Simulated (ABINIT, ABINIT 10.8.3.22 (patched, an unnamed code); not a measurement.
# NaHO (R3m): changed settings of a GW run in ABINIT

Aim: change inputs of a GW run on NaHO (R3m) and see what moves.

Method: LDA and many-body steps on it, plane waves, in ABINIT 10.8.3.22 (patched build).

### 1. Starting point

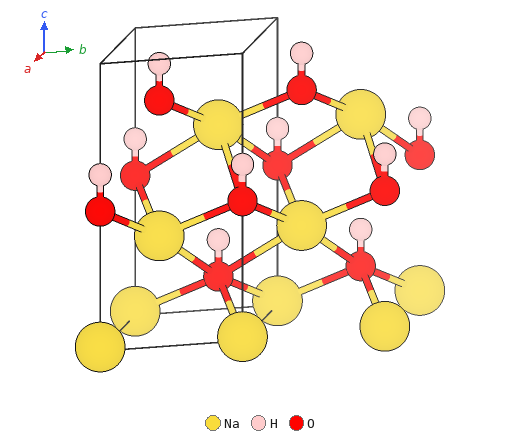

The starting structure, seen slightly off an axis (sodium yellow, hydrogen pink, oxygen red). 1×2×1 cells are drawn. This picture shows the conventional cell, with its axes. Bonds to atoms that aren't drawn are left out. Some periodic images of atoms are drawn too.

The cell and positions are those that the Materials Project relaxed with its own functionals (PBE, PBE+U or r2SCAN), kept fixed.

### 2. Screening, 4×4×4 mesh, 29 bands, screening to 114.3 eV

This step: ABINIT 10.8.3.22 (patched build); RPA screening on LDA, plane waves, norm-conserving pseudopotentials.

The RPA dielectric matrix is built and inverted for each q.

Contents of run.abi:

```
acell 3*1.0 Angstrom
rprim 
  1.905653384186 1.100229494321 2.540512334809
  -1.905653384186 1.100229494321 2.540512334809
  -0.000000000000 -2.200458988704 2.540512334782
ntypat 3
znucl 11 1 8
natom 3
typat 1 2 3
xred 
  0.014030000000 0.014030000000 0.014030000000
  0.613306000000 0.613306000000 0.613306000000
  0.485869000000 0.485869000000 0.485869000000
pp_dirpath "pseudos"
pseudos "Na.upf, H.upf, O.upf"
ecut 38
ngkpt 4 4 4
nshiftk 1
shiftk 0 0 0
kptopt 1
chksymbreak 0
istwfk *1
occopt 1
irdwfk 1
optdriver 3
nband 29
ecuteps 4.2
inclvkb 2
awtr 1
symchi 1
indata_prefix "in"
outdata_prefix "out"
tmpdata_prefix "tmp"
```

On the command line:

```bash
> abinit run.abi > log
```

Output:

```text
.Version 10.8.3.22 of ABINIT. v10.8.2 released Aug 2026.

 Symmetries : space group R3 m (#160); Bravais hR (rhombohedral)
[... echo of the input left out ...]
== DATASET  1 ==================================================================
-   mpi_nproc: 1, omp_nthreads: -1 (-1 if OMP is not activated)

--- !DatasetInfo
iteration_state: {dtset: 1, }
dimensions: {natom: 3, nkpt: 13, mband: 29, nsppol: 1, nspinor: 1, nspden: 1, mpw: 2428, }
cutoff_energies: {ecut:  38.0, pawecutdg:  -1.0, }
electrons: {nelect:   1.60000000E+01, charge:   0.00000000E+00, occopt:   1.00000000E+00, tsmear:   1.00000000E-02, }

 SCREENING: Calculation of the susceptibility and dielectric matrices

 Based on a program developped by R.W. Godby, V. Olevano, G. Onida, and L. Reining.
 Incorporated in ABINIT by V. Olevano, G.-M. Rignanese, and M. Torrent.
.Using double precision arithmetic ; gwpc =  8

[... cell and pseudopotentials left out ...]
--------------------------------------------------------------------------------

 ==== K-mesh for the wavefunctions ====
 Number of points in the irreducible wedge :    13
[... list of points left out ...]
 Together with  6 symmetry operations and time-reversal symmetry
 yields    64 points in the full Brillouin Zone.

 ==== Q-mesh for the screening function ====
 Number of points in the irreducible wedge :    13
[... list of points left out ...]
 Together with  6 symmetry operations and time-reversal symmetry
 yields    64 points in the full Brillouin Zone.

 setmesh: FFT mesh size selected  =    24x   24x   24
          total number of points  =        13824

 vcoul_init : cutoff-mode = AUXILIARY_FUNCTION
 q-points for optical limit:   1
     1)      0.000010    0.000020    0.000030

- screening: taking advantage of time-reversal symmetry
- Maximum band index for partially occupied states nbvw = 8
- Remaining bands to be divided among processors   nbcw = 21
- Number of bands treated by each node ~21

 Number of electrons calculated from density =   16.0000; Expected =   16.0000
 average of density, n =  0.074186
 r_s =    1.4764
 omega_plasma =   26.2735 [eV]

 calculating chi0 at frequencies [eV] :
  1    0.000000E+00    0.000000E+00
  2    0.000000E+00    2.627347E+01

--------------------------------------------------------------------------------
  q-point number  1        q = ( 0.000000, 0.000000, 0.000000) [r.l.u.]
--------------------------------------------------------------------------------
[... chi0 elements left out ...]
 For q-point:  0.000010 0.000020 0.000030
  dielectric constant =   2.3647
  dielectric constant without local fields =   2.5774

  Average fulfillment of the sum rule on Im[epsilon] for q-point    1 :     26.22  [%]
[... wings left out ...]
  q-point number  2        q = ( 0.250000, 0.000000, 0.000000) [r.l.u.]
--------------------------------------------------------------------------------
[... chi0 elements left out ...]
  Average fulfillment of the sum rule on Im[epsilon] for q-point    2 :     42.87  [%]

 [... 11 further q-points ...]
```

Wall time 32 s (1 MPI rank of Arm Neoverse N1, shared host); peak memory 0.16 GiB.

Numbers from this step:

```yaml
eps_infinity_with_local_fields_on_this_mesh_along_the_program_s_q_direction: 2.365
the_same_without_local_fields: 2.577
plasma_frequency: 26.27 eV
plane_waves_in_the_screening_matrix: 89
```

Local fields lower ε∞ by 8 %. On a Γ-centred mesh this coarse the value itself is usually too large, while a short band sum pulls it down.

### 3. Base

The self-energy is evaluated for the states that the input lists, and the levels follow from it, in one-shot runs by the linearised quasiparticle equation.

This step: G0W0 on LDA, plane waves, norm-conserving pseudopotentials.

Edit run.abi of step 2 so:

```diff
@@ -24,8 +24,15 @@
 irdwfk 1
-optdriver 3
+optdriver 4
 nband 29
+gwcalctyp 0
+ecutsigx 38
+symsigma 1
+nkptgw 1
+kptgw 
+  0.0000000000 0.0000000000 0.0000000000
+bdgw 
+  7 11
 ecuteps 4.2
-inclvkb 2
-awtr 1
-symchi 1
+irdscr 1
+ppmodel 1
 indata_prefix "in"
```

On the command line:

```bash
> abinit run.abi > log
```

Output:

```text
.Version 10.8.3.22 of ABINIT. v10.8.2 released Aug 2026.

 Symmetries : space group R3 m (#160); Bravais hR (rhombohedral)
[... echo of the input left out ...]
== DATASET  1 ==================================================================
-   mpi_nproc: 1, omp_nthreads: -1 (-1 if OMP is not activated)

--- !DatasetInfo
iteration_state: {dtset: 1, }
dimensions: {natom: 3, nkpt: 13, mband: 29, nsppol: 1, nspinor: 1, nspden: 1, mpw: 2428, }
cutoff_energies: {ecut:  38.0, pawecutdg:  -1.0, }
electrons: {nelect:   1.60000000E+01, charge:   0.00000000E+00, occopt:   1.00000000E+00, tsmear:   1.00000000E-02, }

 SIGMA: Calculation of the GW corrections

 Based on a program developped by R.W. Godby, V. Olevano, G. Onida, and L. Reining.
 Incorporated in ABINIT by V. Olevano, G.-M. Rignanese, and M. Torrent.
.Using double precision arithmetic ; gwpc =  8

[... cell and pseudopotentials left out ...]
--------------------------------------------------------------------------------

 ==== K-mesh for the wavefunctions ====
 Number of points in the irreducible wedge :    13
[... list of points left out ...]
 Together with  6 symmetry operations and time-reversal symmetry
 yields    64 points in the full Brillouin Zone.

 ==== Q-mesh for screening function ====
 Number of points in the irreducible wedge :    13
[... list of points left out ...]
 Together with  6 symmetry operations and time-reversal symmetry
 yields    64 points in the full Brillouin Zone.

 vcoul_init : cutoff-mode = AUXILIARY_FUNCTION
 q-points for optical limit:   1
     1)      0.000010    0.000020    0.000030
 setmesh: FFT mesh size selected  =    36x   36x   36
          total number of points  =        46656

 Number of electrons calculated from density =   16.0000; Expected =   16.0000
 average of density, n =  0.074186
 r_s =    1.4764
 omega_plasma =   26.2735 [eV]

 === KS Band Gaps ===
  >>>> For spin  1
   Minimum direct gap =   3.0749 [eV], located at k-point      :   0.0000  0.0000  0.0000
   Fundamental gap    =   3.0749 [eV], Top of valence bands at :   0.0000  0.0000  0.0000
                                       Bottom of conduction at :   0.0000  0.0000  0.0000
 SIGMA fundamental parameters:
 PLASMON POLE MODEL  1
 number of plane-waves for SigmaX                 2413
 number of plane-waves for SigmaC and W             89
 number of plane-waves for wavefunctions          2413
 number of bands                                    29
 number of independent spin polarizations            1
 number of spinorial components                      1
 number of k-points in IBZ                          13
 number of q-points in IBZ                          13
 number of symmetry operations                       6
 number of k-points in BZ                           64
 number of q-points in BZ                           64
 number of frequencies for dSigma/dE                 9
 frequency step for dSigma/dE [eV]                0.25
 number of omega for Sigma on real axis              0
 max omega for Sigma on real axis  [eV]           0.00
 zcut for avoiding poles [eV]                     0.10

 EPSILON^-1 parameters (SCR file):
 dimension of the eps^-1 matrix on file             89
 dimension of the eps^-1 matrix used                89
 number of plane-waves for wavefunctions          2413
 number of bands                                    29
 number of q-points in IBZ                          13
 number of frequencies                               2
 number of real frequencies                          1
 number of imag frequencies                          1

 matrix elements of self-energy operator (all in [eV])

 Perturbative Calculation

--- !SelfEnergy_ee
iteration_state: {dtset: 1, }
kpoint     : [   0.000,    0.000,    0.000, ]
spin       : 1
KS_gap     :    3.075
QP_gap     :    5.980
Delta_QP_KS:    2.905
data: !SigmaeeData |
     Band     E0 <VxcDFT>   SigX SigC(E0)      Z dSigC/dE  Sig(E)    E-E0       E
        7  -0.702 -18.927 -24.865   4.399   0.788  -0.270 -20.139  -1.213  -1.915
        8  -0.702 -18.927 -24.865   4.399   0.788  -0.270 -20.139  -1.213  -1.915
        9   2.373 -10.279  -5.721  -2.600   0.864  -0.157  -8.587   1.692   4.065
       10  12.151  -7.750  -2.331  -3.157   0.865  -0.156  -5.792   1.958  14.109
       11  12.151  -7.750  -2.331  -3.157   0.865  -0.156  -5.792   1.958  14.109

== END DATASET(S) ==============================================================
================================================================================

 -outvars: echo values of variables after computation  --------
           etotal      0.0000000000E+00
            nband          29
             nkpt          13
          spgroup         160
 [... the other variables as echoed above ...]

 Calculation completed.
```

Run time: 5.2 s. Hardware: 1 MPI rank; peak memory 0.16 GiB.

This step gave:

```
G0W0 gap on the points computed              : 5.98 eV
starting gap on the mesh                     : 3.075 eV
k of the valence top                         : 0, 0, 0
k of the conduction bottom                   : 0, 0, 0
Z at the valence top                         : 0.788
Z at the conduction bottom                   : 0.864
least direct G0W0 gap on the computed points : 5.98 eV
```

The gap on the mesh goes from 3.07 eV to 5.98 eV, a correction of +2.91 eV.

### 4. Smaller part of the screening matrix

Edit run.abi of step 3 so:

```diff
@@ -34,3 +34,3 @@
   7 11
-ecuteps 4.2
+ecuteps 1.1
 irdscr 1
```

On the command line:

```bash
> abinit run.abi > log
```

Output:

```text
.Version 10.8.3.22 of ABINIT. v10.8.2 released Aug 2026.

 Symmetries : space group R3 m (#160); Bravais hR (rhombohedral)
[... echo of the input left out ...]
== DATASET  1 ==================================================================
-   mpi_nproc: 1, omp_nthreads: -1 (-1 if OMP is not activated)

--- !DatasetInfo
iteration_state: {dtset: 1, }
dimensions: {natom: 3, nkpt: 13, mband: 29, nsppol: 1, nspinor: 1, nspden: 1, mpw: 2428, }
cutoff_energies: {ecut:  38.0, pawecutdg:  -1.0, }
electrons: {nelect:   1.60000000E+01, charge:   0.00000000E+00, occopt:   1.00000000E+00, tsmear:   1.00000000E-02, }

 SIGMA: Calculation of the GW corrections

 Based on a program developped by R.W. Godby, V. Olevano, G. Onida, and L. Reining.
 Incorporated in ABINIT by V. Olevano, G.-M. Rignanese, and M. Torrent.
.Using double precision arithmetic ; gwpc =  8

[... cell and pseudopotentials left out ...]
--------------------------------------------------------------------------------

 ==== K-mesh for the wavefunctions ====
 Number of points in the irreducible wedge :    13
[... list of points left out ...]
 Together with  6 symmetry operations and time-reversal symmetry
 yields    64 points in the full Brillouin Zone.

 ==== Q-mesh for screening function ====
 Number of points in the irreducible wedge :    13
[... list of points left out ...]
 Together with  6 symmetry operations and time-reversal symmetry
 yields    64 points in the full Brillouin Zone.

 vcoul_init : cutoff-mode = AUXILIARY_FUNCTION
 q-points for optical limit:   1
     1)      0.000010    0.000020    0.000030
 setmesh: FFT mesh size selected  =    36x   36x   36
          total number of points  =        46656

 Number of electrons calculated from density =   16.0000; Expected =   16.0000
[...]
number of q-points in IBZ                          13
 number of symmetry operations                       6
 number of k-points in BZ                           64
 number of q-points in BZ                           64
 number of frequencies for dSigma/dE                 9
 frequency step for dSigma/dE [eV]                0.25
 number of omega for Sigma on real axis              0
 max omega for Sigma on real axis  [eV]           0.00
 zcut for avoiding poles [eV]                     0.10

 EPSILON^-1 parameters (SCR file):
 dimension of the eps^-1 matrix on file             89
 dimension of the eps^-1 matrix used                15
 number of plane-waves for wavefunctions          2413
 number of bands                                    29
 number of q-points in IBZ                          13
 number of frequencies                               2
 number of real frequencies                          1
 number of imag frequencies                          1

 matrix elements of self-energy operator (all in [eV])

 Perturbative Calculation

--- !SelfEnergy_ee
iteration_state: {dtset: 1, }
kpoint     : [   0.000,    0.000,    0.000, ]
spin       : 1
KS_gap     :    3.075
QP_gap     :    6.613
Delta_QP_KS:    3.539
data: !SigmaeeData |
     Band     E0 <VxcDFT>   SigX SigC(E0)      Z dSigC/dE  Sig(E)    E-E0       E
        7  -0.702 -18.927 -24.865   3.509   0.829  -0.206 -20.941  -2.014  -2.716
        8  -0.702 -18.927 -24.865   3.509   0.829  -0.206 -20.941  -2.014  -2.716
        9   2.373 -10.279  -5.721  -2.810   0.872  -0.146  -8.755   1.524   3.897
       10  12.151  -7.750  -2.331  -3.183   0.866  -0.154  -5.813   1.937  14.089
       11  12.151  -7.750  -2.331  -3.183   0.866  -0.154  -5.813   1.937  14.089

== END DATASET(S) ==============================================================
================================================================================

 -outvars: echo values of variables after computation  --------
           etotal      0.0000000000E+00
            nband          29
             nkpt          13
          spgroup         160
 [... the other variables as echoed above ...]

 Calculation completed.
```

Run time: 4.1 s. Hardware: 1 MPI rank; peak memory 0.16 GiB.

Numbers from this step:

* G0W0 gap on the points computed: 6.613 eV
* starting gap on the mesh: 3.075 eV
* k of the valence top: 0, 0, 0
* k of the conduction bottom: 0, 0, 0
* Z at the valence top: 0.829
* Z at the conduction bottom: 0.872
* least direct G0W0 gap on the computed points: 6.613 eV

### 5. Contour deformation on a plasmon-pole file

Edit run.abi of step 4 so:

```diff
@@ -26,3 +26,3 @@
 nband 29
-gwcalctyp 0
+gwcalctyp 2
 ecutsigx 38
@@ -34,5 +34,4 @@
   7 11
-ecuteps 1.1
+ecuteps 4.2
 irdscr 1
-ppmodel 1
 indata_prefix "in"
```

On the command line:

```bash
> abinit run.abi > log
```

Output:

```text
.Version 10.8.3.22 of ABINIT. v10.8.2 released Aug 2026.

 Symmetries : space group R3 m (#160); Bravais hR (rhombohedral)
================================================================================
 Values of the parameters that define the memory need of the present run
     intxc =       0    ionmov =       0      iscf =       7    lmnmax =       5
     lnmax =       5     mgfft =      36  mpssoang =       3    mqgrid =    3001
     natom =       3  nloc_mem =       1    nspden =       1   nspinor =       1
    nsppol =       1      nsym =       6    n1xccc =    2501    ntypat =       3
    occopt =       1   xclevel =       1
-    mband =          29        mffmem =           1         mkmem =          13
       mpw =        2428          nfft =       46656          nkpt =          13
================================================================================
  Rough estimation (10% accuracy) of disk space for files :
================================================================================

--------------------------------------------------------------------------------
------------- Echo of variables that govern the present computation ------------
--------------------------------------------------------------------------------
 -outvars: echo values of preprocessed input variables --------
            acell      1.8897261259E+00  1.8897261259E+00  1.8897261259E+00 Bohr

             bdgw           7      11
      chksymbreak           0
             ecut      3.80000000E+01 Hartree
          ecuteps      4.20000000E+00 Hartree
         ecutsigx      3.80000000E+01 Hartree
          ecutwfn      3.80000000E+01 Hartree
-          fftalg         112
        gwcalctyp           2
           irdscr           1
           irdwfk           1

[...]
1)      0.000010    0.000020    0.000030
 setmesh: FFT mesh size selected  =    36x   36x   36
          total number of points  =        46656

 Number of electrons calculated from density =   16.0000; Expected =   16.0000
 average of density, n =  0.074186
 r_s =    1.4764
 omega_plasma =   26.2735 [eV]

 === KS Band Gaps ===
  >>>> For spin  1
   Minimum direct gap =   3.0749 [eV], located at k-point      :   0.0000  0.0000  0.0000
   Fundamental gap    =   3.0749 [eV], Top of valence bands at :   0.0000  0.0000  0.0000
                                       Bottom of conduction at :   0.0000  0.0000  0.0000
 SIGMA fundamental parameters:
 CONTOUR DEFORMATION
 number of plane-waves for SigmaX                 2413
 number of plane-waves for SigmaC and W             89
 number of plane-waves for wavefunctions          2413
 number of bands                                    29
 number of independent spin polarizations            1
 number of spinorial components                      1
 number of k-points in IBZ                          13
 number of q-points in IBZ                          13
 number of symmetry operations                       6
 number of k-points in BZ                           64
 number of q-points in BZ                           64
 number of frequencies for dSigma/dE                 9
 frequency step for dSigma/dE [eV]                0.25
 number of omega for Sigma on real axis              0
 max omega for Sigma on real axis  [eV]           0.00
 zcut for avoiding poles [eV]                     0.10

 EPSILON^-1 parameters (SCR file):
 dimension of the eps^-1 matrix on file             89
 dimension of the eps^-1 matrix used                89
 number of plane-waves for wavefunctions          2413
 number of bands                                    29
 number of q-points in IBZ                          13
 number of frequencies                               2
 number of real frequencies                          1
 number of imag frequencies                          1

 matrix elements of self-energy operator (all in [eV])

 Perturbative Calculation

--- !ERROR
message: |
    Fatal error

--- from the log ---
Fatal error
```

Wall time 3.5 s (1 MPI rank); peak memory 0.16 GiB.

The run stopped with an error after 3.5 s.

The fault put into this input: contour deformation on a plasmon-pole file.

### 6. The runs together

Times are wall times on 1 MPI rank of Arm Neoverse N1, shared host, good to a factor of about two. A run's time includes the screening step that it read.

```
                                 run   mesh  bands  screening cutoff (eV)  DFT gap (eV)  gap on the mesh (eV)  direct (eV)  ε∞ used  time
                                base  4×4×4     29                  114.3         3.075                 5.980        5.980     2.36  37 s
smaller part of the screening matrix  4×4×4     29                   29.9         3.075                 6.613        6.613     2.36  36 s
```

### 7. Outcome

```yaml
base: 5.980 eV
smaller_part_of_the_screening_matrix: 6.613 eV
known_limits: not at the basis limit; coarse k mesh
```

In words: Smaller part of the screening matrix: +0.633 eV against base (keys changed: ecuteps). Bands and cutoff are finite, so the gap is not at the basis limit. The miss can reach some tenths of an eV and take either sign; the mesh is an error of its own. In the G0W0 runs levels were corrected at 1 k point alone, so a gap called «on the mesh» is the least over those, and an edge elsewhere would be missed. The 4×4×4 mesh is coarse for this cell, which bears on the long-range parts of exchange and screening.

[Paths, hosts, dates, memory and timing lines, banners, echoed tables and standing remarks are left out of the program output.]

[Logs are printed without paths, hosts, clocks, repeated set-up lines and the standing remarks that a program may print on its own settings, such as how far it seeks lower states.]

[Runs of the session that timed out or met a known fault of the program may be left out.]

[Hosts, paths, dates, database ids (printed as entryN), source tags and the programs' standing remarks are cut or masked in the printed files.]

[G0W0 gaps are taken among the corrected bands and points alone; a level outside them can change the order at an edge.]

[Where the unnamed code stands beside ABINIT at settings called matched, ABINIT's density can come from a denser mesh and the files from another edition; pairs whose starting gaps differed by over 0.03 eV were left out, so agreement reads better than it is.]
